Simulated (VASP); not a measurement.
# Which native defect does Sb2Pt (Geversite) form most easily?, part 5 of 6

Aim: formation energies of the vacancies and antisites of Sb2Pt (Geversite), in the two limits of its composition. The start is a cell from a database of measured crystal structures.

VASP 6.6.1, plane waves and PAW; the level of theory is named at each step.

So far, formation energy of the neutral defect (eV): step 7 (energies of this defect, 47 atoms, defect vacancy, element …) 3.32.

## (8) The defect cell, 47 atoms, defect Sb vacancy

This step: PBEsol; plane waves and PAW (Pt, Sb) (VASP 6.6.1).

System of this step: Sb31Pt16 (Geversite). The cell holds 47 atoms: 16 Pt and 31 Sb. Its edges and angles: a = 11.189 Å, b = 11.189 Å, c = 11.189 Å, α = 109.5°, β = 109.5°, γ = 109.5°. It derives from Sb2Pt (Geversite). Nearest the centre at fractional (0.500, 0.625, 0.250): Pt6 at 2.68 Å, Pt14 at 2.68 Å, Pt9 at 2.68 Å, Sb35 at 2.80 Å, Sb36 at 3.61 Å, Sb42 at 3.61 Å, Sb45 at 3.61 Å, Sb40 at 3.61 Å.

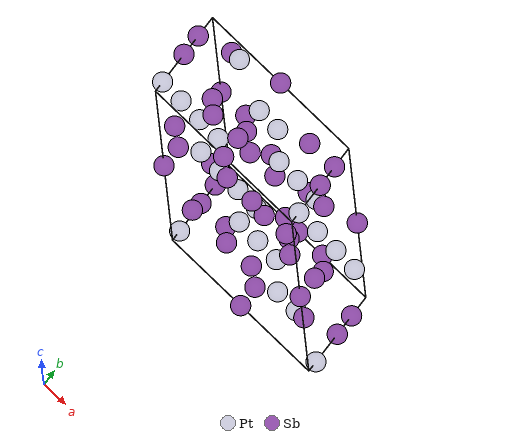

The cell of this step (platinum light grey, antimony purple). Some periodic images of atoms are drawn too.

The input, INCAR:

```
SYSTEM = Sb31Pt16
PREC = Normal
ENCUT = 300
EDIFF = 1E-05
NELM = 120
ISMEAR = 1
SIGMA = 0.2
LREAL = Auto
ALGO = Fast
GGA = PS
NBANDS = 192
LASPH = .TRUE.
LORBIT = 11
LWAVE = .FALSE.
LCHARG = .TRUE.
KPAR = 4
NCORE = 2
IBRION = 2
NSW = 50
ISIF = 2
EDIFFG = -0.03
POTIM = 0.4
MAXMIX = 40
ISYM = 2
```

The input, POSCAR:

```
Sb31Pt16
1.0
   -6.4602121530      6.4602121530      6.4602121530
    6.4602121530     -6.4602121530      6.4602121530
    6.4602121530      6.4602121530     -6.4602121530
Pt Sb
16 31
Direct
    0.5000000000      0.2500000000      0.2500000000
    0.0000000000      0.7500000000      0.2500000000
    0.0000000000      0.2500000000      0.7500000000
    0.5000000000      0.7500000000      0.7500000000
    0.2500000000      0.2500000000      0.5000000000
    0.7500000000      0.7500000000      0.5000000000
    0.7500000000      0.2500000000      0.0000000000
    0.2500000000      0.7500000000      0.0000000000
    0.2500000000      0.5000000000      0.2500000000
    0.7500000000      0.0000000000      0.2500000000
    0.7500000000      0.5000000000      0.7500000000
    0.2500000000      0.0000000000      0.7500000000
    0.0000000000      0.0000000000      0.0000000000
    0.5000000000      0.5000000000      0.0000000000
    0.5000000000      0.0000000000      0.5000000000
    0.0000000000      0.5000000000      0.5000000000
    0.0000000000      0.1248077900      0.2500000000
    0.0000000000      0.6248077900      0.7500000000
    0.5000000000      0.1248077900      0.7500000000
    0.6248077900      0.2500000000      0.5000000000
    0.1248077900      0.7500000000      0.5000000000
    0.1248077900      0.2500000000      0.0000000000
    0.6248077900      0.7500000000      0.0000000000
    0.2500000000      0.5000000000      0.6248077900
    0.7500000000      0.0000000000      0.6248077900
    0.7500000000      0.5000000000      0.1248077900
    0.2500000000      0.0000000000      0.1248077900
    0.6251922100      0.6251922100      0.6251922100
    0.1251922100      0.1251922100      0.6251922100
    0.1251922100      0.6251922100      0.1251922100
    0.6251922100      0.1251922100      0.1251922100
    0.5000000000      0.3751922100      0.7500000000
    0.0000000000      0.8751922100      0.7500000000
    0.0000000000      0.3751922100      0.2500000000
    0.5000000000      0.8751922100      0.2500000000
    0.3751922100      0.7500000000      0.5000000000
    0.8751922100      0.2500000000      0.5000000000
    0.8751922100      0.7500000000      0.0000000000
    0.3751922100      0.2500000000      0.0000000000
    0.7500000000      0.5000000000      0.3751922100
    0.2500000000      0.0000000000      0.3751922100
    0.2500000000      0.5000000000      0.8751922100
    0.7500000000      0.0000000000      0.8751922100
    0.3748077900      0.3748077900      0.3748077900
    0.8748077900      0.8748077900      0.3748077900
    0.8748077900      0.3748077900      0.8748077900
    0.3748077900      0.8748077900      0.8748077900
```

The input, KPOINTS:

```
Automatic mesh
0
Gamma
3 3 3
0 0 0
```

The projector-augmented-wave data sets are Pt and Sb (PBE family, release 64).

Started as:

```
> mpirun -np 8 vasp_std
```

Log:

```text
[... set-up lines as in an earlier step ...]
 entering main loop
       N       E                     dE             d eps       ncg     rms          rms(c)
DAV:   1     0.140173276373E+04    0.14017E+04   -0.88349E+04  2304   0.894E+02
DAV:   2    -0.168061574447E+03   -0.15698E+04   -0.15028E+04  2656   0.210E+02
DAV:   3    -0.279318011286E+03   -0.11126E+03   -0.10819E+03  2704   0.576E+01
DAV:   4    -0.282481094332E+03   -0.31631E+01   -0.31216E+01  2792   0.960E+00
DAV:   5    -0.282600076803E+03   -0.11898E+00   -0.11873E+00  2912   0.179E+00    0.347E+01
RMM:   6    -0.275761370360E+03    0.68387E+01   -0.44865E+01  2304   0.127E+01    0.147E+01
RMM:   7    -0.274081388143E+03    0.16800E+01   -0.49847E+00  2304   0.430E+00    0.836E+00
RMM:   8    -0.273735047423E+03    0.34634E+00   -0.11592E+00  2304   0.192E+00    0.183E+00
RMM:   9    -0.273707268318E+03    0.27779E-01   -0.32606E-01  2321   0.104E+00    0.616E-01
RMM:  10    -0.273715078921E+03   -0.78106E-02   -0.12389E-01  2743   0.503E-01    0.527E-01
RMM:  11    -0.273715015108E+03    0.63813E-04   -0.20112E-02  2312   0.285E-01    0.183E-01
RMM:  12    -0.273715099789E+03   -0.84680E-04   -0.63192E-03  2538   0.121E-01    0.808E-02
RMM:  13    -0.273715111904E+03   -0.12115E-04   -0.14892E-03  2468   0.686E-02    0.410E-02
RMM:  14    -0.273715126327E+03   -0.14423E-04   -0.32427E-04  2580   0.282E-02    0.245E-02
RMM:  15    -0.273715121471E+03    0.48555E-05   -0.62476E-05  1892   0.123E-02
   1 F= -.27371512E+03 E0= -.27371695E+03  d E =-.273715E+03
 curvature:   0.00 expect dE= 0.000E+00 dE for cont linesearch  0.000E+00
 trial: gam= 0.00000 g(F)=  0.136E+00 g(S)=  0.000E+00 ort = 0.000E+00 (trialstep = 0.100E+01)
 search vector abs. value=  0.136E+00
 bond charge predicted
       N       E                     dE             d eps       ncg     rms          rms(c)
DAV:   1    -0.273804878235E+03   -0.89752E-01   -0.77282E+00  2480   0.483E+00    0.529E-01
RMM:   2    -0.273819384032E+03   -0.14506E-01   -0.17296E-01  2305   0.974E-01    0.261E-01
RMM:   3    -0.273822365616E+03   -0.29816E-02   -0.33495E-02  2390   0.415E-01    0.155E-01
RMM:   4    -0.273822821024E+03   -0.45541E-03   -0.79221E-03  2615   0.187E-01    0.118E-01
RMM:   5    -0.273822729363E+03    0.91661E-04   -0.15821E-03  2358   0.865E-02    0.466E-02
RMM:   6    -0.273822717809E+03    0.11554E-04   -0.48940E-04  2485   0.438E-02    0.203E-02
RMM:   7    -0.273822722326E+03   -0.45175E-05   -0.14547E-04  2204   0.208E-02    0.896E-03
RMM:   8    -0.273822724024E+03   -0.16974E-05   -0.34762E-05  1658   0.109E-02
   2 F= -.27382272E+03 E0= -.27382380E+03  d E =-.107603E+00
[... from here on, the cycles between the ionic steps are left out ...]
   3 F= -.27387498E+03 E0= -.27387504E+03  d E =-.159856E+00
   4 F= -.27387582E+03 E0= -.27387573E+03  d E =-.160700E+00
   5 F= -.27391949E+03 E0= -.27391944E+03  d E =-.436725E-01
   6 F= -.27397706E+03 E0= -.27397768E+03  d E =-.101242E+00
   7 F= -.27401293E+03 E0= -.27401446E+03  d E =-.358655E-01
   8 F= -.27402676E+03 E0= -.27402934E+03  d E =-.496968E-01
   9 F= -.27402685E+03 E0= -.27402968E+03  d E =-.497904E-01
  10 F= -.27404354E+03 E0= -.27404752E+03  d E =-.166889E-01
  11 F= -.27404481E+03 E0= -.27404905E+03  d E =-.179537E-01
  12 F= -.27404474E+03 E0= -.27404949E+03  d E =-.178828E-01
  13 F= -.27405615E+03 E0= -.27406155E+03  d E =-.114128E-01
  14 F= -.27405788E+03 E0= -.27406356E+03  d E =-.131481E-01
  15 F= -.27406277E+03 E0= -.27406859E+03  d E =-.488974E-02
  16 F= -.27406312E+03 E0= -.27406898E+03  d E =-.523647E-02
 curvature:  -1.84 expect dE=-0.299E-02 dE for cont linesearch -0.213E-06
 trial: gam= 0.56771 g(F)=  0.163E-02 g(S)=  0.000E+00 ort =-0.212E-04 (trialstep = 0.245E+01)
 search vector abs. value=  0.285E-02
 bond charge predicted
       N       E                     dE             d eps       ncg     rms          rms(c)
DAV:   1    -0.274063280103E+03   -0.16030E-03   -0.11112E+00  2304   0.186E+00    0.143E-01
RMM:   2    -0.274065125932E+03   -0.18458E-02   -0.19674E-02  2304   0.360E-01    0.958E-02
RMM:   3    -0.274065408365E+03   -0.28243E-03   -0.34755E-03  2339   0.150E-01    0.684E-02
RMM:   4    -0.274065499410E+03   -0.91045E-04   -0.92161E-04  2512   0.696E-02    0.663E-02
RMM:   5    -0.274065508933E+03   -0.95225E-05   -0.26378E-04  2256   0.355E-02    0.527E-02
RMM:   6    -0.274065500002E+03    0.89305E-05   -0.11816E-04  2217   0.221E-02    0.398E-02
RMM:   7    -0.274065497669E+03    0.23335E-05   -0.52632E-05  1946   0.145E-02
  17 F= -.27406550E+03 E0= -.27407161E+03  d E =-.237629E-02
 trial-energy change:   -0.002376  1 .order   -0.002137   -0.003966   -0.000308
 step:   2.5976(harm=  2.6582)  dis= 0.00780  next Energy=  -274.065507 (dE=-0.239E-02)
 reached required accuracy - stopping structural energy minimisation
```

Run time: 9.3 min. Hardware: 8 MPI ranks of AMD EPYC 9R45, shared host; peak memory 3.2 GiB.

Parts of OUTCAR (step 8):

```text
   NELECT =     315.0000    total number of electrons

 E-fermi :   8.7186

 k-point     1 :       0.0000    0.0000    0.0000
  band No.  band energies     occupation
    ...
    156       8.2581      2.00535
    157       8.4418      2.06468
    158       8.5606      1.97493
    159       8.7706      0.57607
    160       8.7706      0.57603
    161       9.1189     -0.01591
    162       9.1189     -0.01591
    163       9.5858     -0.00000
    164       9.7051     -0.00000
    165      10.4425     -0.00000
    ...

  Total       -6.5038205     -6.5038205     -6.5038205      1.5289948      1.5289948     -1.5289948
  in kB       -9.6622617     -9.6622617     -9.6622617      2.2715183      2.2715183     -2.2715183
  external PRESSURE =      -9.6622617 kB  Pullay stress =       0.0000000 kB

 POSITION                                       TOTAL-FORCE (eV/Angst)
 -----------------------------------------------------------------------------------
      0.01803      3.21208      3.24813        -0.007670      0.007670     -0.007670
      0.00773      3.22082      9.69813         0.005978     -0.001347     -0.009346
      0.00929      9.68250      3.23784         0.001347      0.009346      0.005978
      6.46803      3.22237      3.23940        -0.009346     -0.005978      0.001347
      3.23749      3.21571      0.02724         0.018587     -0.000990      0.003394
      3.28373      3.29065      6.50086         0.017054      0.005931      0.007568
      3.23702      9.67560     -0.01063         0.004488     -0.014362      0.000230
      3.23100     -3.19133      6.45659        -0.009325     -0.017122     -0.007393
      3.27075     -0.05362      3.16956         0.007568     -0.017054     -0.005931
      3.22649     -0.00090      9.65154        -0.007393      0.009325      0.017122
      3.21948      6.45330      3.24483         0.000230     -0.004488      0.014362
      3.25735      6.45283     -3.21571         0.003394     -0.018587      0.000990
      0.01472      0.01063      0.00692         0.014362     -0.000230      0.004488
      6.39967      6.41957      0.05362        -0.005931     -0.007568      0.017054
      6.42144      0.00362      6.46111         0.017122      0.007393     -0.009325
      0.01439      6.43297      6.46759         0.000990     -0.003394      0.018587
     -4.03365      7.28112      5.63236        -0.004032      0.002127     -0.003019
      8.86941      0.82785     -0.80354        -0.002127      0.003019     -0.004032
      2.40226      7.26375     -0.82091        -0.003019      0.004032     -0.002127
      0.77767      5.62639      2.40433         0.008964     -0.000440     -0.003957
      7.26789     -0.80782      2.44845         0.018118      0.004626     -0.003923
      0.83882     -0.82045      2.42159         0.006318      0.000351     -0.014429
      7.25529      5.62956      2.42673         0.008689     -0.005518     -0.001270
      5.67856      2.42243      0.80782        -0.003923     -0.018118     -0.004626
[...]
-----------------------------------------------------------------------------------
    total drift:                                0.052058     -0.051945      0.052072

  FREE ENERGIE OF THE ION-ELECTRON SYSTEM (eV)
  ---------------------------------------------------
  free  energy   TOTEN  =      -274.0654976689 eV

  energy  without entropy=     -274.0838352768  energy(sigma->0) =     -274.07161020

[... 7 parts as in an earlier step ...]

[... 11 further parts left out ...]
```

This run has no spin polarisation. Its electron count is odd, so without a moment it is a metal by construction. The run keeps the 3 symmetry operations of its start, so it cannot find a distortion of lower symmetry.

Step by step:

```csv
step,energy less that of the first step (eV),largest force (eV/Å)
1,0.0000,0.6499
2,-0.1076,0.5972
3,-0.1599,0.5232
4,-0.1607,0.5099
5,-0.2044,0.4984
6,-0.2619,0.3865
7,-0.2978,0.3440
8,-0.3116,0.2929
9,-0.3117,0.2323
10,-0.3284,0.0979
11,-0.3297,0.0928
12,-0.3296,0.1012
13,-0.3410,0.0631
14,-0.3428,0.0682
15,-0.3477,0.0599
16,-0.3480,0.0518
17,-0.3504,0.0291
```

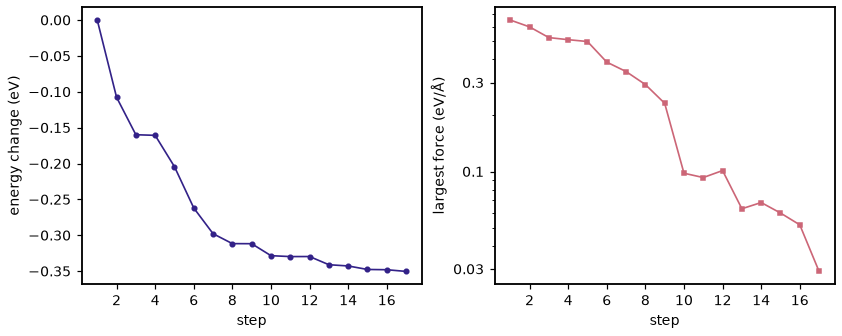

Energy and largest force along the relaxation.

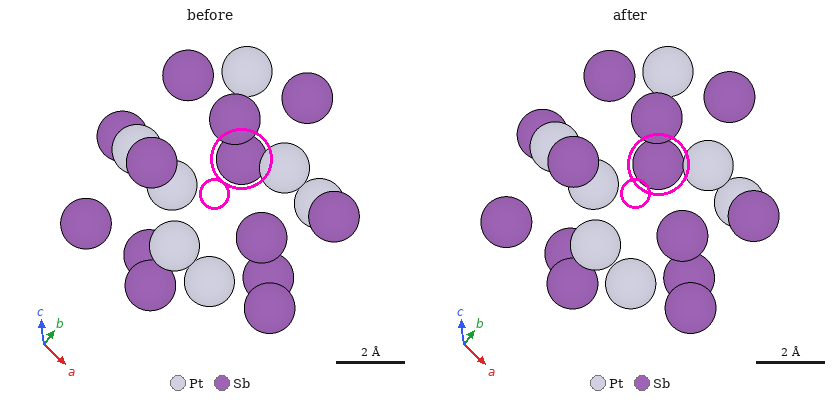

Before and after: the atoms that start within 5 Å of the centre. Sb35, which moves most, is ringed if it is among them. A ring with no atom in it marks the empty centre.

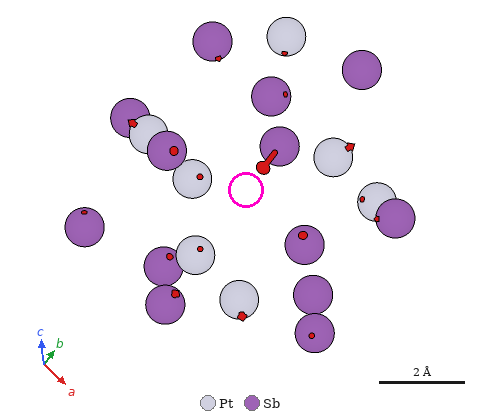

Displacements in the relaxation near the centre, exaggerated; the longest in the cell stands for 0.46 Å. A ring marks the centre wherever it is empty.

The atoms that moved most (Å):

```csv
atom,dx,dy,dz,length
Sb35,-0.268,0.268,-0.268,0.464
Pt14,-0.061,-0.041,0.054,0.091
Pt6,0.054,0.061,0.041,0.091
Pt9,0.041,-0.054,-0.061,0.091
Sb44,0.019,-0.050,0.061,0.081
Sb39,0.061,-0.019,0.050,0.081
Sb40,0.050,-0.061,0.019,0.081
Sb32,-0.052,-0.021,0.040,0.069
```

This step gave:

```yaml
electronic_cycles: 141
electrons: 315
free_energy_toten: -274.0655 eV
energy_at_zero_smearing: -274.0716 eV
fermi_energy: 8.719 eV
```

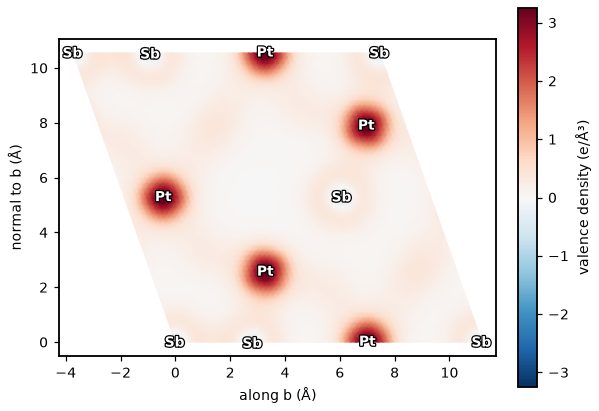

Valence density in the bc plane at fractional x = 0.500, through the centre, with atoms of Pt and Sb within 0.45 Å of it. It is the smooth field of the valence electrons, not physical close to the nuclei.

The run ended after 17 ionic steps, 0.350 eV below its first step, once the forces on the free atoms met EDIFFG = -0.03.

The 4 first neighbours (Pt and Sb) lie 2.71 Å from the site on average (2.68 to 2.80) in the perfect crystal and 2.66 Å on average after the relaxation (-2.0 %, spread from 2.34 to 2.76 Å).

## (9) This defect's formation energies, 47 atoms, defect vacancy, element Sb

This step: point defect, PBEsol; plane waves and PAW (VASP 6.6.1).

Derived from the runs above.

Numbers from this step:

```yaml
formation_energy_of_the_neutral_defect: 3.070 eV
```

Formation energy:

```csv
formation energy (eV),largest move (Å)
3.07,0.4639
```

E_f is E(defect cell) less E(perfect cell), corrected for the atoms exchanged with their references.

References, in eV an atom: Pt -6.972 (crystal Fm-3m) and Sb -4.560 (crystal R-3m). They were run at the supercell's cutoff and functional, without U, and count each element from its own phase.

[end of part 5 of 6]

[Lines on the potential files, build, host, timing and source positions are cut from VASP's logs without a mark.]

[Logs are printed without paths, hosts, clocks, repeated set-up lines and the standing remarks that a program may print on its own settings, such as how far it seeks lower states.]

[Hosts, paths, dates, database ids (printed as entryN), source tags and the programs' standing remarks are cut or masked in the printed files.]

[Runs that stopped without an error message from VASP are left out.]

[In band tables of VASP the shares of atoms and orbitals are scaled to a sum of 1 inside the atoms' spheres.]
